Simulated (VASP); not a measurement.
# MoS₂: electron bands, by element

Three layers of MoS₂, a = 3.171 Å in the plane. Calculated in VASP with the LDA functional (a plane-wave cutoff of 300 eV and 9 × 9 × 1 k-points). The size of the dots shows how much of each state lies on each element, as shares of the weight projected on atoms.

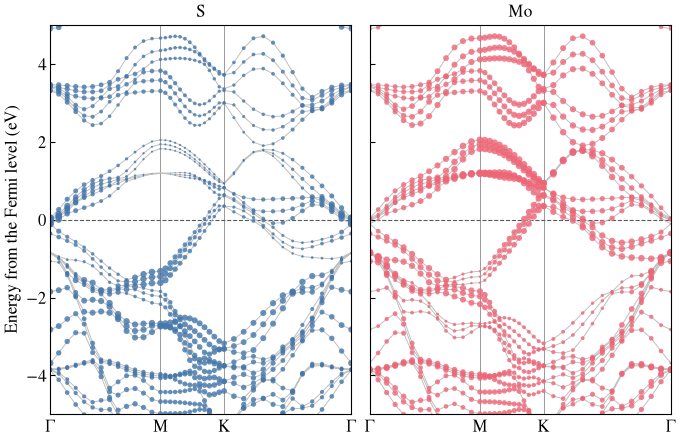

Within 0.3 eV of the Fermi level the states on these lines have 54 % of their weight on S and 46 % on Mo. Spin–orbit coupling isn't included.

Cost of the run (VASP, SCF, bands and DOS, LDA, MoS2, 9 atoms, k-mesh 9×9×1, cutoff 300 eV): 58 s of wall time on 4 MPI ranks of AMD EPYC 7R43 (Zen 3), shared host.
